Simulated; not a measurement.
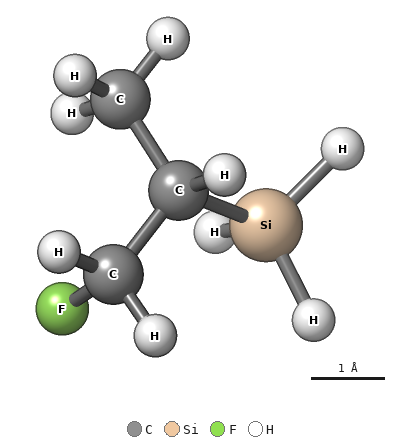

The starting structure (ball-and-stick view, seen at a tilt). Bond lengths as drawn: C–C 1.51 to 1.53 Å, C–F 1.39 Å, C–H 1.09 to 1.10 Å, C–Si 1.89 Å and H–Si 1.48 to 1.49 Å.

**Molecular dynamics of C3H9FSi (part 1 of 2)**

System: C3H9FSi.
Method: UKS r2SCAN/6-31G*.

The geometry comes from this level: PBE0-D4/def2-TZVP.

Input file:
```yaml
crystal:
  periodic: [false, false, false]
  atoms:
    - {symbol: C, position_ang: [-0.313310, -0.309733, 1.463576]}
    - {symbol: C, position_ang: [-0.153580, -0.428314, -0.050194]}
    - {symbol: Si, position_ang: [1.556626, 0.156968, -0.612864]}
    - {symbol: C, position_ang: [-1.263863, 0.275639, -0.795811]}
    - {symbol: F, position_ang: [-1.151602, 1.652365, -0.648003]}
    - {symbol: H, position_ang: [0.485116, -0.831924, 1.996036]}
    - {symbol: H, position_ang: [-0.291492, 0.736770, 1.775405]}
    - {symbol: H, position_ang: [-1.266065, -0.735802, 1.793261]}
    - {symbol: H, position_ang: [-0.213256, -1.486800, -0.338736]}
    - {symbol: H, position_ang: [1.867825, 1.509980, -0.086392]}
    - {symbol: H, position_ang: [2.577236, -0.794751, -0.094648]}
    - {symbol: H, position_ang: [1.631924, 0.174642, -2.099298]}
    - {symbol: H, position_ang: [-2.248484, -0.007293, -0.405665]}
    - {symbol: H, position_ang: [-1.230173, 0.058954, -1.867867]}
basis:
  gaussian: {orbitals: "6-31G*"}
magnetization: {spin_polarized: true, initial_magnetization: 0}
hamiltonian: {xc: {name: r2SCAN}}
md: {timestep: 2 fs, n_steps: 30, ensemble: nvt_langevin, temperature: 500, initial_velocities: maxwell_boltzmann, friction: 0.01, seed: 579}
```

Machine: 4 threads of AMD EPYC, 23 GiB of memory available, shared host.

Launch command:
```bash
dft run in.yaml --threads 4 --pin off --events-out ev --progress --plain --max-ram 10444MiB
```

Output:
```
Functional definition: r2SCAN
  name "r2SCAN"
  cite "Furness, Kaplan, Ning, Perdew & Sun, J. Phys. Chem. Lett. 11, 8208 (2020) doi:10.1021/acs.jpclett.0c02405"
  cite "Furness, Kaplan, Ning, Perdew & Sun, J. Phys. Chem. Lett. 11, 9248 (2020) doi:10.1021/acs.jpclett.0c03077"
  parent r2scan
  parameter k0 = 0.174
  parameter k1 = 0.065
  parameter a1 = 4.9479
  exchange = r2scan_x(k0 = k0, k1 = k1, a1 = a1)
  correlation = r2scan_c
1235 factors; their error is unknown
mean field evaluation 1: about -13841.6560 eV, gradient 3.5e1 eV
mean field evaluation 2: about -13836.9114 eV, gradient 4.6e1 eV
mean field evaluation 4: about -13847.5126 eV, gradient 2.0e0 eV
mean field evaluation 8: about -13847.5318 eV, gradient 4.9e-2 eV
mean field evaluation 16: about -13847.4296 eV, gradient 1.1e-4 eV
mean field -13847.42962846 eV, -508.8836527211 hartree, gradient 1.7e-5 eV, S^2 0.000000; 0 other end points of the search recorded, 0 dependent functions left out
the calculation of the forces begins
reference -13847.42963873 eV, -508.8836530984 hartree; 25, 25 occupied and 72, 72 virtual orbitals, 1235 factors
md step     0: t =     0.00 fs  T =   464.3 K  F+E_penalty+E_count = -13847.42962846 eV  E_kin = 0.840190 eV  (31 SCF iters)
these checks for a lower state are left out or cut short: starts, cluster_reference, orbital_swaps, neighbouring_geometries, increment
1235 factors; their error is unknown
mean field -13847.22602087 eV, -508.8761702802 hartree, gradient 1.6e-5 eV, S^2 0.000000; 0 other end points of the search recorded, 0 dependent functions left out
the calculation of the forces begins
reference -13847.22603111 eV, -508.8761706564 hartree; 25, 25 occupied and 72, 72 virtual orbitals, 1235 factors
md step     1: t =     2.00 fs  T =   329.4 K  F+E_penalty+E_count = -13847.22602087 eV  E_kin = 0.596125 eV  (32 SCF iters)
[... from here on the SCF iterations and repeated set-up lines of each step are left out, up to the last step ...]
md step     2: t =     4.00 fs  T =   259.0 K  F+E_penalty+E_count = -13847.06349915 eV  E_kin = 0.468754 eV  (32 SCF iters)
md step     3: t =     6.00 fs  T =   239.4 K  F+E_penalty+E_count = -13847.04607441 eV  E_kin = 0.433294 eV  (33 SCF iters)
md step     4: t =     8.00 fs  T =   210.1 K  F+E_penalty+E_count = -13846.96342856 eV  E_kin = 0.380172 eV  (33 SCF iters)
md step     5: t =    10.00 fs  T =   237.7 K  F+E_penalty+E_count = -13847.05724364 eV  E_kin = 0.430178 eV  (33 SCF iters)
md step     6: t =    12.00 fs  T =   238.7 K  F+E_penalty+E_count = -13847.05398649 eV  E_kin = 0.432024 eV  (33 SCF iters)
md step     7: t =    14.00 fs  T =   292.5 K  F+E_penalty+E_count = -13847.09448597 eV  E_kin = 0.529382 eV  (32 SCF iters)
md step     8: t =    16.00 fs  T =   322.9 K  F+E_penalty+E_count = -13847.06939907 eV  E_kin = 0.584243 eV  (33 SCF iters)
md step     9: t =    18.00 fs  T =   247.2 K  F+E_penalty+E_count = -13846.79938370 eV  E_kin = 0.447342 eV  (32 SCF iters)
md step    10: t =    20.00 fs  T =   287.2 K  F+E_penalty+E_count = -13846.96269860 eV  E_kin = 0.519817 eV  (33 SCF iters)
md step    11: t =    22.00 fs  T =   281.2 K  F+E_penalty+E_count = -13846.96808469 eV  E_kin = 0.508955 eV  (33 SCF iters)
md step    12: t =    24.00 fs  T =   244.6 K  F+E_penalty+E_count = -13846.88856049 eV  E_kin = 0.442627 eV  (33 SCF iters)
md step    13: t =    26.00 fs  T =   287.1 K  F+E_penalty+E_count = -13846.99072533 eV  E_kin = 0.519617 eV  (33 SCF iters)
md step    14: t =    28.00 fs  T =   255.4 K  F+E_penalty+E_count = -13846.91433349 eV  E_kin = 0.462149 eV  (33 SCF iters)
md step    15: t =    30.00 fs  T =   282.9 K  F+E_penalty+E_count = -13846.94179571 eV  E_kin = 0.511908 eV  (33 SCF iters)
md step    16: t =    32.00 fs  T =   263.9 K  F+E_penalty+E_count = -13846.87858806 eV  E_kin = 0.477508 eV  (32 SCF iters)
md step    17: t =    34.00 fs  T =   251.4 K  F+E_penalty+E_count = -13846.78418782 eV  E_kin = 0.454924 eV  (32 SCF iters)
md step    18: t =    36.00 fs  T =   311.3 K  F+E_penalty+E_count = -13846.96699976 eV  E_kin = 0.563296 eV  (32 SCF iters)
md step    19: t =    38.00 fs  T =   252.6 K  F+E_penalty+E_count = -13846.84492293 eV  E_kin = 0.457054 eV  (32 SCF iters)
md step    20: t =    40.00 fs  T =   220.5 K  F+E_penalty+E_count = -13846.77349649 eV  E_kin = 0.398994 eV  (32 SCF iters)
md step    21: t =    42.00 fs  T =   291.0 K  F+E_penalty+E_count = -13846.95361910 eV  E_kin = 0.526641 eV  (33 SCF iters)
md step    22: t =    44.00 fs  T =   343.5 K  F+E_penalty+E_count = -13846.90667650 eV  E_kin = 0.621537 eV  (33 SCF iters)
md step    23: t =    46.00 fs  T =   321.6 K  F+E_penalty+E_count = -13846.92860904 eV  E_kin = 0.581953 eV  (32 SCF iters)
md step    24: t =    48.00 fs  T =   309.1 K  F+E_penalty+E_count = -13846.87951199 eV  E_kin = 0.559405 eV  (31 SCF iters)
md step    25: t =    50.00 fs  T =   295.8 K  F+E_penalty+E_count = -13846.82503536 eV  E_kin = 0.535233 eV  (33 SCF iters)
md step    26: t =    52.00 fs  T =   383.3 K  F+E_penalty+E_count = -13846.98227288 eV  E_kin = 0.693724 eV  (33 SCF iters)
md step    27: t =    54.00 fs  T =   360.1 K  F+E_penalty+E_count = -13846.87532359 eV  E_kin = 0.651647 eV  (33 SCF iters)
md step    28: t =    56.00 fs  T =   366.8 K  F+E_penalty+E_count = -13846.95482058 eV  E_kin = 0.663805 eV  (32 SCF iters)
md step    29: t =    58.00 fs  T =   353.1 K  F+E_penalty+E_count = -13846.95674766 eV  E_kin = 0.639049 eV  (32 SCF iters)
these checks for a lower state are left out or cut short: starts, cluster_reference, orbital_swaps, neighbouring_geometries, increment
1235 factors; their error is unknown
mean field -13846.86370575 eV, -508.8628554452 hartree, gradient 2.4e-5 eV, S^2 0.000000; 0 other end points of the search recorded, 0 dependent functions left out
the calculation of the forces begins
reference -13846.86371607 eV, -508.8628558243 hartree; 25, 25 occupied and 72, 72 virtual orbitals, 1235 factors
1235 factors; their error is unknown
mean field evaluation 256: about -13846.9669 eV, gradient 2.1e-1 eV
mean field -13846.86370575 eV, -508.8628554452 hartree, gradient 3.4e-5 eV, S^2 0.000000; 1 other end points of the search recorded, 0 dependent functions left out
the calculation of the forces begins
reference -13846.86371607 eV, -508.8628558243 hartree; 25, 25 occupied and 72, 72 virtual orbitals, 1235 factors
md step    30: t =    60.00 fs  T =   317.2 K  F+E_penalty+E_count = -13846.86370575 eV  E_kin = 0.574087 eV  (33 SCF iters)
```

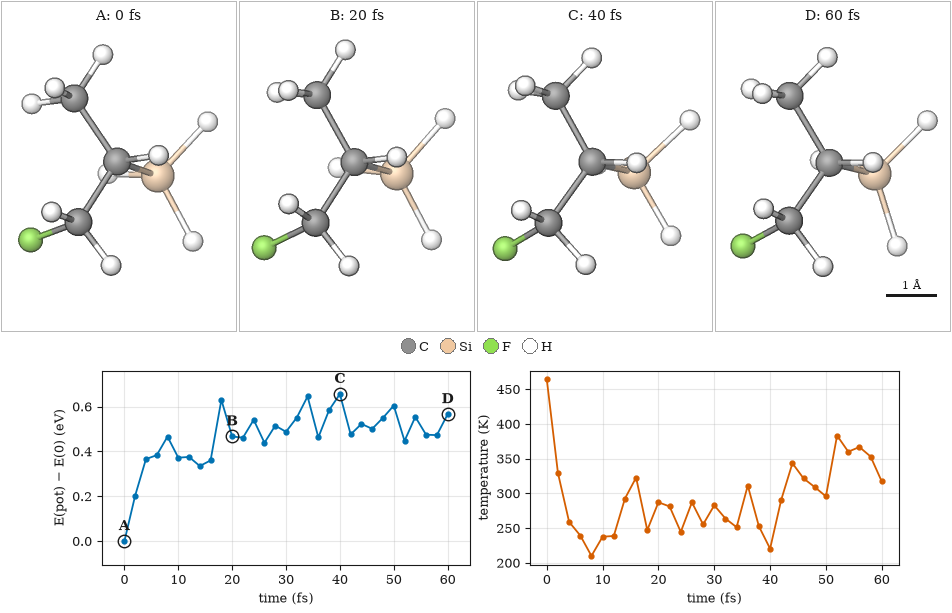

Frames of the molecular dynamics (ball-and-stick, seen at a tilt) above the curves, on which the letters mark them. The trajectory kept here has 31 frames over 60 fs. The temperature starts at 464 K, ranges from 210 to 464 K and averages 308 K over the second half. The potential energy ends 0.566 eV above its first value. After an unweighted best fit of the last frame on the first, the root-mean-square displacement is 0.18 Å.

```
Total energy: -13846.86371607 eV, -508.8628558243 hartree
Atom 0 at    -0.500682    -0.337350     1.413076 Å, force     0.449591    -0.637313    -1.412837 eV/Å
Atom 1 at    -0.154298    -0.351029    -0.111387 Å, force    -2.028460    -1.762203    -0.473262 eV/Å
Atom 2 at     1.553190     0.275831    -0.519700 Å, force    -0.416033     1.837110     0.142824 eV/Å
Atom 3 at    -1.376946     0.082897    -0.941175 Å, force     1.791803     0.597973    -2.757042 eV/Å
Atom 4 at    -1.464281     1.474859    -1.006711 Å, force    -0.203443     0.175522     0.371646 eV/Å
Atom 5 at     0.209152    -1.017210     1.860287 Å, force     0.109736    -0.186045     0.856796 eV/Å
Atom 6 at    -0.482379     0.622809     1.877884 Å, force     0.596631     1.080164     0.188067 eV/Å
Atom 7 at    -1.518293    -0.659101     1.582900 Å, force    -0.435884    -0.693333    -0.026867 eV/Å
Atom 8 at    -0.084864    -1.433968    -0.474963 Å, force    -0.045097     0.661344     0.849425 eV/Å
Atom 9 at     1.619804     1.640333     0.208707 Å, force     0.393926    -0.795655    -0.452598 eV/Å
Atom 10 at     2.495816    -0.715550     0.085707 Å, force     0.120830     0.183297    -0.281694 eV/Å
Atom 11 at     1.679169     0.553667    -2.015646 Å, force     0.199959    -0.378189     0.619313 eV/Å
Atom 12 at    -2.317599    -0.308105    -0.603751 Å, force    -0.629497    -0.296961     0.713388 eV/Å
Atom 13 at    -1.285646    -0.244500    -2.056978 Å, force     0.095940     0.214290     1.662839 eV/Å
Dipole moment:    -0.019716    -0.437877     0.074017 e Å
```

Trajectory as extended XYZ (Å, eV, eV/Å), 15 of the 31 frames kept, from step=0 to step=30:
```
14
Properties=species:S:1:pos:R:3:forces:R:3 step=0 time_fs=0.0 energy=-13847.42963 temperature=464.3
C    -0.3133   -0.3097    1.4636    0.0196   0.0250   0.0927
C    -0.1536   -0.4283   -0.0502    0.0685  -0.1069  -0.0904
Si    1.5566    0.1570   -0.6129    0.0438   0.0872  -0.0018
C    -1.2639    0.2756   -0.7958   -0.1137  -0.0684  -0.1121
F    -1.1516    1.6524   -0.6480    0.1141   0.3640   0.1041
H     0.4851   -0.8319    1.9960    0.1005  -0.0735   0.0813
H    -0.2915    0.7368    1.7754   -0.0143   0.1531   0.0090
H    -1.2661   -0.7358    1.7933   -0.1412  -0.0597   0.0511
H    -0.2133   -1.4868   -0.3387   -0.0260  -0.1696  -0.0095
H     1.8678    1.5100   -0.0864    0.0329   0.0438   0.0110
H     2.5772   -0.7948   -0.0946    0.0526  -0.0303   0.0082
H     1.6319    0.1746   -2.0993    0.0030   0.0169  -0.0554
H    -2.2485   -0.0073   -0.4057   -0.1461  -0.0871   0.0580
H    -1.2302    0.0590   -1.8679    0.0065  -0.0945  -0.1461
14
Properties=species:S:1:pos:R:3:forces:R:3 step=2 time_fs=4.0 energy=-13847.06350 temperature=259.0
C    -0.3139   -0.3097    1.4677    1.3219  -0.6303   0.5457
C    -0.1272   -0.4317   -0.0486   -1.3121   0.2060   0.0566
Si    1.5552    0.1504   -0.5928    1.4430   1.6206  -0.5455
C    -1.2598    0.3032   -0.7845   -0.3600  -1.6698  -0.2052
F    -1.1934    1.6394   -0.6899    0.5603   2.1897   0.5180
H     0.5069   -0.9127    1.9900   -0.9265   0.8684  -0.4044
H    -0.1988    0.7663    1.7389   -0.4628  -0.7329   0.2648
H    -1.2755   -0.7849    1.7660    0.3208   0.6803   0.0276
H    -0.2731   -1.4839   -0.3135    0.2162  -0.2411  -0.2162
H     1.9038    1.6008   -0.0368   -0.4226  -1.3835  -0.4230
H     2.6088   -0.7779   -0.1220    0.0525  -0.1344   0.2830
H     1.8300    0.2089   -2.1059   -0.5249  -0.0116   0.6682
H    -2.2648    0.0313   -0.3977    0.3382  -0.3753  -0.1066
H    -1.1831    0.0743   -1.8442   -0.2439  -0.3860  -0.4631
14
Properties=species:S:1:pos:R:3:forces:R:3 step=4 time_fs=8.0 energy=-13846.96343 temperature=210.1
C    -0.3005   -0.3146    1.4817   -0.7299   0.0414  -1.8989
C    -0.1281   -0.4300   -0.0449   -1.4452  -0.6058  -0.2566
Si    1.5523    0.1488   -0.5783    1.8679   0.1270  -0.3576
C    -1.2547    0.3071   -0.7852   -0.2007  -2.0970  -1.9984
F    -1.2266    1.6447   -0.7331    0.6928   2.1560   0.5671
H     0.4285   -0.8921    1.9339    1.7798  -1.2447   1.3214
H    -0.1696    0.7018    1.7628   -0.2299   1.0768   0.6211
H    -1.2543   -0.7417    1.7609   -0.5876   0.2172   0.2819
H    -0.3020   -1.5112   -0.3243    0.3830   0.7819   0.0774
H     1.8666    1.5136   -0.0824   -0.1481   0.0237   0.2752
H     2.6592   -0.7700   -0.1160   -0.3974   0.0999   0.3004
H     1.9549    0.2412   -2.0158   -0.6770  -0.0919  -0.1864
H    -2.2436    0.0257   -0.4054   -0.0789  -0.4658   0.0764
H    -1.1896    0.0428   -1.8982   -0.2288  -0.0187   1.1771
14
Properties=species:S:1:pos:R:3:forces:R:3 step=6 time_fs=12.0 energy=-13847.05399 temperature=238.7
C    -0.2907   -0.3230    1.4772    0.8115   0.3241   1.1651
C    -0.1422   -0.4300   -0.0416   -0.3277   1.1697  -0.0047
Si    1.5553    0.1453   -0.5658    1.2484  -1.1376  -0.0340
C    -1.2515    0.2760   -0.8053   -1.1071  -0.2250   0.1061
F    -1.2567    1.6601   -0.7690    0.6179   0.3623   0.3676
H     0.4893   -0.9615    2.0139   -0.9352   0.7357  -0.5850
H    -0.1702    0.7400    1.8558   -0.1022  -1.0385  -0.4879
H    -1.2921   -0.6676    1.7880    0.1756   0.0082   0.0098
H    -0.2857   -1.4484   -0.3254    0.0425  -1.2349  -0.2749
H     1.8003    1.4537   -0.0822    0.2137   1.3701   0.8081
H     2.6549   -0.7799   -0.0855   -0.4375   0.1572   0.2721
H     1.9694    0.2553   -1.9598   -0.4908  -0.1030  -0.9116
H    -2.2348   -0.0263   -0.3961    0.1455  -0.1118  -0.0108
H    -1.2393    0.0066   -1.8568    0.1454  -0.2765  -0.4200
```

Run time: the run behind this (14 atoms in its input) needed 83 s (wall time) on 4 threads of AMD EPYC 7B13. The machine was shared with other jobs. The program was a development build.
